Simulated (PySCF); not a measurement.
Run report: CH6BClSi, property calculation

CH6BClSi, SMILES CB([SiH3])Cl, computed with SVWN5/3-21G, RKS (PySCF 2.14.0).

The geometry comes from this level: PBE0-D4/def2-TZVP.

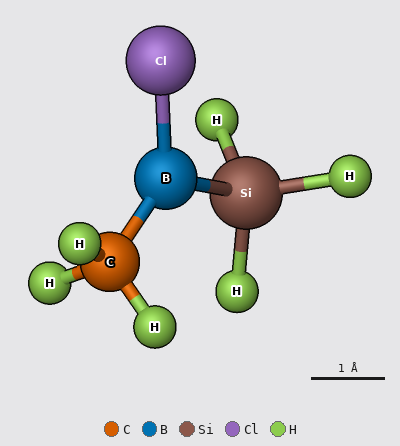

*The structure (ball-and-stick view, seen at a tilt).*

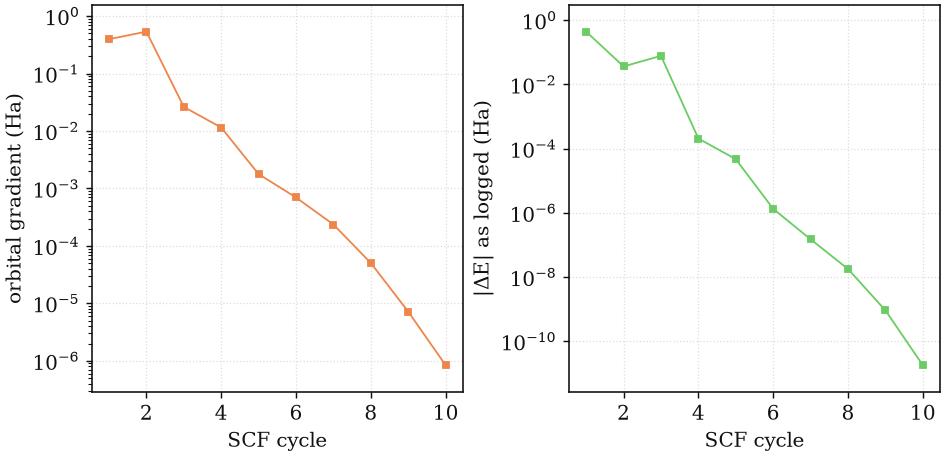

*Convergence of the self-consistent field: orbital gradient and size of the energy change against the SCF cycle.*

The residual falls almost steadily, with no more than small rises.

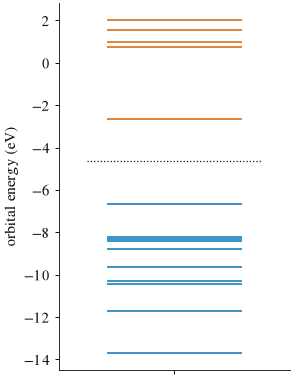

*Orbital energies near the frontier; the dotted line parts filled from empty levels, and levels within 0.02 eV of each other stand side by side.*

Highest filled −6.65 eV, lowest empty −2.65 eV, 4.00 eV apart.

The input and output of the run follow.

### Input file (calc.py)
```python
import numpy
from pyscf import gto, scf, dft, lo

mol = gto.Mole()
mol.atom = '''
C   -0.588400   1.315500  -0.663400
B   -0.310400  -0.206800  -0.540800
Si   0.767900  -1.065900   0.944300
Cl  -0.967600  -1.307100  -1.745200
H    0.323400   1.898300  -0.494700
H   -1.258500   1.599000   0.160600
H   -1.052300   1.620900  -1.602400
H    0.003000  -2.179400   1.569400
H    1.146300  -0.093200   2.007300
H    2.019900  -1.632500   0.367700
'''
mol.verbose = 4
mol.charge = 0
mol.max_memory = 1860
mol.basis = '3-21g'
mol.build()

calc0 = dft.RKS(mol, xc='svwn')
calc0.conv_tol = 1e-10
calc0.grids.level = 4
calc0.kernel()
if not calc0.converged:
    calc0 = calc0.newton().run(calc0.mo_coeff, calc0.mo_occ)

e_tot = calc0.e_tot
print('E(%s) = %.9f' % ('SVWN5', e_tot))
calc0.analyze()
quad = calc0.quad_moment()
occ = calc0.mo_coeff[:, calc0.mo_occ > 0]
iaos = lo.vec_lowdin(lo.iao.iao(mol, occ), calc0.get_ovlp())
c = iaos.T @ calc0.get_ovlp() @ occ
pop_iao, q_iao = scf.hf.mulliken_pop(lo.iao.reference_mol(mol), (c * calc0.mo_occ[calc0.mo_occ > 0]) @ c.T, numpy.eye(c.shape[0]), verbose=0)
print('IAO charges', numpy.round(q_iao, 4))
```

Run as:
```bash
OMP_NUM_THREADS=1 python calc.py
```

### Output
```
PySCF version 2.14.0

[INPUT] num. atoms = 10
[INPUT] num. electrons = 48
[INPUT] charge = 0
[INPUT] spin (= nelec alpha-beta = 2S) = 0
[INPUT] symmetry False subgroup None
[INPUT] Mole.unit = angstrom
[INPUT] Symbol           X                Y                Z      unit          X                Y                Z       unit  Magmom
[INPUT]  1 C     -0.588400000000   1.315500000000  -0.663400000000 AA   -1.111914851694   2.485934716865  -1.253644311036 Bohr   0.0
[INPUT]  2 B     -0.310400000000  -0.206800000000  -0.540800000000 AA   -0.586570989065  -0.390795362560  -1.021963888165 Bohr   0.0
[INPUT]  3 Si     0.767900000000  -1.065900000000   0.944300000000 AA    1.451120691054  -2.014259076174   1.784468379427 Bohr   0.0
[INPUT]  4 Cl    -0.967600000000  -1.307100000000  -1.745200000000 AA   -1.828498998129  -2.470061017419  -3.297950032591 Bohr   0.0
[INPUT]  5 H      0.323400000000   1.898300000000  -0.494700000000 AA    0.611137428684   3.587267102262  -0.934847513822 Bohr   0.0
[INPUT]  6 H     -1.258500000000   1.599000000000   0.160600000000 AA   -2.378220327765   3.021672073180   0.303490015605 Bohr   0.0
[INPUT]  7 H     -1.052300000000   1.620900000000  -1.602400000000 AA   -1.988558800880   3.063057075308  -3.028097142003 Bohr   0.0
[INPUT]  8 H      0.003000000000  -2.179400000000   1.569400000000 AA    0.005669178374  -4.118469115877   2.965736179892 Bohr   0.0
[INPUT]  9 H      1.146300000000  -0.093200000000   2.007300000000 AA    2.166193056589  -0.176122474809   3.793247249839 Bohr   0.0
[INPUT] 10 H      2.019900000000  -1.632500000000   0.367700000000 AA    3.817057799009  -3.084977898352   0.694852296003 Bohr   0.0

nuclear repulsion = 182.520391727586
number of shells = 36
number of NR pGTOs = 102
number of NR cGTOs = 56
basis = 3-21g
ecp = {}

******** <class 'pyscf.dft.rks.RKS'> ********
method = RKS
initial guess = minao
damping factor = 0
level_shift factor = 0
DIIS = <class 'pyscf.scf.diis.CDIIS'>
diis_start_cycle = 1
diis_space = 8
diis_damp = 0
SCF conv_tol = 1e-10
SCF conv_tol_grad = None
SCF max_cycles = 50
direct_scf = True
direct_scf_tol = 1e-13
XC library pyscf.dft.libxc version 7.0.0
    S. Lehtola, C. Steigemann, M. J.T. Oliveira, and M. A.L. Marques.,  SoftwareX 7, 1–5 (2018)
XC functionals = svwn
    P. A. M. Dirac.,  Math. Proc. Cambridge Philos. Soc. 26, 376 (1930)
    F. Bloch.,  Z. Phys. 57, 545 (1929)
    S. H. Vosko, L. Wilk, and M. Nusair.,  Can. J. Phys. 58, 1200 (1980)
radial grids:
    Treutler-Ahlrichs [JCP 102, 346 (1995); DOI:10.1063/1.469408] (M4) radial grids

becke partition: Becke, JCP 88, 2547 (1988); DOI:10.1063/1.454033
pruning grids: <function nwchem_prune>
grids dens level: 4
symmetrized grids: False
atomic radii adjust function: <function treutler_atomic_radii_adjust>
small_rho_cutoff = 0
Set gradient conv threshold to 1e-05
Initial guess from minao.
tot grids = 208568
init E= -808.35054420924
  HOMO = -0.304205180632349  LUMO = -0.133447790710602  gap/eV = 4.64655
cycle= 1 E= -808.793361411456  delta_E= -0.443  |g|= 0.396  |ddm|= 2.84
  HOMO = -0.207138486098563  LUMO = -0.0796905308549294  gap/eV = 3.46804
cycle= 2 E= -808.756970139223  delta_E= 0.0364  |g|= 0.537  |ddm|= 1.07
  HOMO = -0.240089091984223  LUMO = -0.093998335662778  gap/eV = 3.97533
cycle= 3 E= -808.834845300704  delta_E= -0.0779  |g|= 0.0263  |ddm|= 0.636
  HOMO = -0.245988074342562  LUMO = -0.0992025471510802  gap/eV = 3.99424
cycle= 4 E= -808.83505190789  delta_E= -0.000207  |g|= 0.0115  |ddm|= 0.0597
  HOMO = -0.244095536123598  LUMO = -0.097225526207146  gap/eV = 3.99654
cycle= 5 E= -808.835098891859  delta_E= -4.7e-05  |g|= 0.00178  |ddm|= 0.0228
  HOMO = -0.244249510341685  LUMO = -0.0975284073778711  gap/eV = 3.99248
cycle= 6 E= -808.835100223568  delta_E= -1.33e-06  |g|= 0.000697  |ddm|= 0.00556
  HOMO = -0.244251345684207  LUMO = -0.0974715316981378  gap/eV = 3.99408
cycle= 7 E= -808.835100373856  delta_E= -1.5e-07  |g|= 0.000236  |ddm|= 0.00131
  HOMO = -0.244247011641502  LUMO = -0.0974779963379957  gap/eV = 3.99379
cycle= 8 E= -808.835100391632  delta_E= -1.78e-08  |g|= 5.04e-05  |ddm|= 0.000435
  HOMO = -0.244246473336186  LUMO = -0.0974781626858259  gap/eV = 3.99377
cycle= 9 E= -808.835100392546  delta_E= -9.14e-10  |g|= 7.17e-06  |ddm|= 7.92e-05
  HOMO = -0.244247382858956  LUMO = -0.09747887969407  gap/eV = 3.99377
cycle= 10 E= -808.835100392564  delta_E= -1.78e-11  |g|= 8.37e-07  |ddm|= 1.67e-05
  HOMO = -0.244247417842091  LUMO = -0.0974788630510217  gap/eV = 3.99378
Extra cycle  E= -808.835100392564  delta_E= 5.68e-13  |g|= 7.47e-07  |ddm|= 3.87e-06
converged SCF energy = -808.835100392564
E(SVWN5) = -808.835100393
**** SCF Summaries ****
Total Energy =                        -808.835100392563504
Nuclear Repulsion Energy =             182.520391727586087
One-electron Energy =                -1482.928590094611536
Two-electron Energy =                  491.573097974461973
Two-electron Coulomb Energy =          548.925371682924265
DFT Exchange-Correlation Energy =      -57.352273708462306
HOMO-LUMO gap [eV] =                     3.993775800017307
**** MO energy ****
MO #1   energy= -99.5962541834491  occ= 2
MO #2   energy= -64.618009214247   occ= 2
MO #3   energy= -9.70947197786253  occ= 2
MO #4   energy= -9.07026051172126  occ= 2
MO #5   energy= -6.94176139196959  occ= 2
MO #6   energy= -6.93594117049295  occ= 2
MO #7   energy= -6.93195436789842  occ= 2
MO #8   energy= -6.43536844181426  occ= 2
MO #9   energy= -4.96828816589656  occ= 2
MO #10  energy= -3.41026774610059  occ= 2
MO #11  energy= -3.41008178284889  occ= 2
MO #12  energy= -3.40924827641226  occ= 2
MO #13  energy= -0.780919127256374 occ= 2
MO #14  energy= -0.646226713049194 occ= 2
MO #15  energy= -0.503280181052123 occ= 2
MO #16  energy= -0.430387601689686 occ= 2
MO #17  energy= -0.384302132133428 occ= 2
MO #18  energy= -0.379174950538458 occ= 2
MO #19  energy= -0.354047519677395 occ= 2
MO #20  energy= -0.322334611925387 occ= 2
MO #21  energy= -0.30944842308807  occ= 2
MO #22  energy= -0.305129769777625 occ= 2
MO #23  energy= -0.301641580400384 occ= 2
MO #24  energy= -0.244247417842091 occ= 2
MO #25  energy= -0.0974788630510217 occ= 0
MO #26  energy= 0.0273516954462807 occ= 0
MO #27  energy= 0.0365232618699245 occ= 0
MO #28  energy= 0.0573525574499725 occ= 0
MO #29  energy= 0.0738369910228471 occ= 0
MO #30  energy= 0.110762746365427  occ= 0
MO #31  energy= 0.115857323254074  occ= 0
MO #32  energy= 0.153882271965015  occ= 0
MO #33  energy= 0.180862200934358  occ= 0
MO #34  energy= 0.219051783582947  occ= 0
MO #35  energy= 0.280599900008973  occ= 0
MO #36  energy= 0.297215062301689  occ= 0
MO #37  energy= 0.305180074366303  occ= 0
MO #38  energy= 0.352018186173298  occ= 0
MO #39  energy= 0.425291751549814  occ= 0
MO #40  energy= 0.430718800914319  occ= 0
MO #41  energy= 0.470720847302323  occ= 0
MO #42  energy= 0.520149738163492  occ= 0
MO #43  energy= 0.566275735718284  occ= 0
MO #44  energy= 0.609051623533245  occ= 0
MO #45  energy= 0.716425464625934  occ= 0
MO #46  energy= 0.734097534842248  occ= 0
MO #47  energy= 0.79547796224405   occ= 0
MO #48  energy= 0.886807316880341  occ= 0
MO #49  energy= 0.900747921523387  occ= 0
MO #50  energy= 0.978172573114779  occ= 0
MO #51  energy= 1.01105309577915   occ= 0
MO #52  energy= 1.03749353132297   occ= 0
MO #53  energy= 1.05476677949217   occ= 0
MO #54  energy= 1.06331429836014   occ= 0
MO #55  energy= 1.08733469128835   occ= 0
MO #56  energy= 1.80779061410676   occ= 0
 ** Mulliken pop on meta-lowdin orthogonal AOs  **
 ** Mulliken pop  **
pop of  0 C 1s            1.99918
pop of  0 C 2s            1.00409
pop of  0 C 3s            0.00090
pop of  0 C 2px           1.11938
pop of  0 C 2py           1.18049
pop of  0 C 2pz           1.13105
pop of  0 C 3px           0.00157
pop of  0 C 3py           0.00184
pop of  0 C 3pz           0.00183
pop of  1 B 1s            1.99877
pop of  1 B 2s            0.89616
pop of  1 B 3s            0.00318
pop of  1 B 2px           0.52862
pop of  1 B 2py           0.86423
pop of  1 B 2pz           0.71006
pop of  1 B 3px           0.00330
pop of  1 B 3py           0.01023
pop of  1 B 3pz           0.00689
pop of  2 Si 1s           1.99999
pop of  2 Si 2s           1.99915
pop of  2 Si 3s           1.10762
pop of  2 Si 4s           0.00376
pop of  2 Si 2px          1.99922
pop of  2 Si 2py          1.99919
pop of  2 Si 2pz          1.99915
pop of  2 Si 3px          0.91697
pop of  2 Si 3py          0.91861
pop of  2 Si 3pz          0.90932
pop of  2 Si 4px          0.00904
pop of  2 Si 4py          0.00910
pop of  2 Si 4pz          0.01035
pop of  3 Cl 1s           1.99998
pop of  3 Cl 2s           1.99911
pop of  3 Cl 3s           1.82088
pop of  3 Cl 4s           0.00565
pop of  3 Cl 2px          1.99970
pop of  3 Cl 2py          1.99966
pop of  3 Cl 2pz          1.99964
pop of  3 Cl 3px          1.75119
pop of  3 Cl 3py          1.77297
pop of  3 Cl 3pz          1.67213
pop of  3 Cl 4px          0.00180
pop of  3 Cl 4py          0.00394
pop of  3 Cl 4pz          0.00363
pop of  4 H 1s            0.84589
pop of  4 H 2s            0.00781
pop of  5 H 1s            0.83643
pop of  5 H 2s            0.00789
pop of  6 H 1s            0.85982
pop of  6 H 2s            0.00854
pop of  7 H 1s            1.01422
pop of  7 H 2s            0.00189
pop of  8 H 1s            1.02828
pop of  8 H 2s            0.00187
pop of  9 H 1s            1.01196
pop of  9 H 2s            0.00186
 ** Mulliken atomic charges  **
charge of    0C =     -0.44035
charge of    1B =     -0.02146
charge of    2Si =      0.11853
charge of    3Cl =     -0.03027
charge of    4H =      0.14631
charge of    5H =      0.15568
charge of    6H =      0.13164
charge of    7H =     -0.01611
charge of    8H =     -0.03015
charge of    9H =     -0.01382
Dipole moment(X, Y, Z, Debye):  0.01878,  1.64639,  0.49594
Traceless quadrupole moment (Debye*A):

IAO charges [-0.602  -0.0168  0.1865 -0.0196  0.1896  0.1991  0.1753 -0.0331 -0.0481
 -0.0309]
```

### Summary

- outcome: converged
- total energy: −808.835100 hartree
- basis functions: 56
- HOMO: −6.65 eV
- LUMO: −2.65 eV
- dipole moment: 1.72 D
- hardware: 1 thread of Arm Neoverse V1, 24 GiB of memory available, shared host
- wall time: 5.4 s
- peak memory: 0.18 GiB
